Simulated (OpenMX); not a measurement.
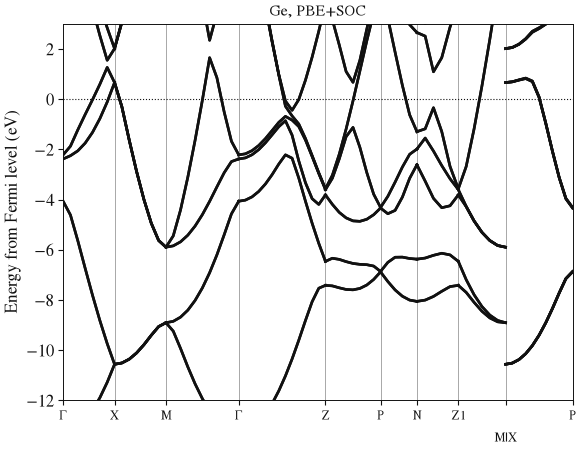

Band structure. Energies are counted from the Fermi level.

What lattice type does the k path imply?

Answer. A body-centred tetragonal lattice: the path Γ–X–M–Γ–Z–P–N–Z1–M|X–P runs through the special points of its Brillouin zone.

The OpenMX input:

```
System.CurrrentDirectory             ./
System.Name                          Ge
DATA.PATH                            ./DFT_DATA13
level.of.stdout                      1
level.of.fileout                     0
Species.Number                       1
<Definition.of.Atomic.Species
  Ge  Ge7.0-s3p2d2           Ge_PBE13
Definition.of.Atomic.Species>

Atoms.Number                         2
Atoms.SpeciesAndCoordinates.Unit     FRAC
<Atoms.SpeciesAndCoordinates
    1  Ge    0.5000000000    0.5000000000    0.0000000000   2.000  2.000     0.00    0.00    0.00    0.00  0  off
    2  Ge    0.2500000000    0.7500000000    0.5000000000   2.000  2.000     0.00    0.00    0.00    0.00  0  off
Atoms.SpeciesAndCoordinates>

Atoms.UnitVectors.Unit               Ang
<Atoms.UnitVectors
    -2.5744897190    2.5744897190    1.3974126432
     2.5744897190   -2.5744897190    1.3974126432
     2.5744897190    2.5744897190   -1.3974126432
Atoms.UnitVectors>

scf.XcType                           GGA-PBE
scf.SpinPolarization                 nc
scf.SpinOrbit.Coupling               on
scf.ElectronicTemperature            580.226
scf.energycutoff                     300.0
scf.maxIter                          100
scf.EigenvalueSolver                 band
scf.Kgrid                            7 7 7
scf.Mixing.Type                      rmm-diisk
scf.Init.Mixing.Weight               0.05
scf.Min.Mixing.Weight                0.001
scf.Max.Mixing.Weight                0.3
scf.Mixing.History                   25
scf.Mixing.StartPulay                8
scf.criterion                        1.0e-7
MD.Type                              nomd
Band.dispersion                      on
Band.Nkpath                          9
<Band.kpath
    8   0.000000  0.000000  0.000000    0.000000  0.000000  0.500000  G X
    8   0.000000  0.000000  0.500000   -0.500000  0.500000  0.500000  X M
   11  -0.500000  0.500000  0.500000    0.000000  0.000000  0.000000  M G
   14   0.000000  0.000000  0.000000    0.323656  0.323656 -0.323656  G Z
    9   0.323656  0.323656 -0.323656    0.250000  0.250000  0.250000  Z P
    6   0.250000  0.250000  0.250000    0.000000  0.500000  0.000000  P N
    6   0.000000  0.500000  0.000000   -0.323656  0.676344  0.323656  N Z1
    7  -0.323656  0.676344  0.323656   -0.500000  0.500000  0.500000  Z1 M
   11   0.000000  0.000000  0.500000    0.250000  0.250000  0.250000  X P
Band.kpath>
```

System: Ge, space group I4_1/amd (No. 141), 2 atoms in the primitive cell.

Level of theory: PBE, OpenMX 2013 PBE set, Ge7.0-s3p2d2, grid cutoff 300 Ry, non-collinear spin, zero start, spin-orbit coupling, 7×7×7 k mesh, Fermi-Dirac smearing of 0.05 eV; code OpenMX.

Metal, semiconductor or insulator?

Answer. A metal: bands cross the Fermi level along this path.

Which levels at X lie nearest to the Fermi level?

Answer. At X the nearest levels lie 10.56 eV below and 0.66 eV above the Fermi level.

The k mesh is coarse (spacing up to 0.37 Å⁻¹), so the values aren't converged. The basis of atomic orbitals isn't converged, which shifts gaps and empty levels. This isn't the form of Ge at room conditions, which is diamond. Bands are joined in order of energy, so crossings between the computed points show as kinks or gaps. In reduced coordinates of the cell that was run, X is (0, 0, 0.5), M is (−0.5, 0.5, 0.5), Z is (0.324, 0.324, −0.324), P is (0.25, 0.25, 0.25), N is (0, 0.5, 0) and Z1 is (−0.324, 0.676, 0.324).

Run time: the PBE band structure with spin-orbit coupling behind this (2 atoms in its input) took 3 min of wall time on one thread of Arm Neoverse N1. The command was `openmx Ge.dat -nt 1 > Ge.std`. The host was shared with other jobs.
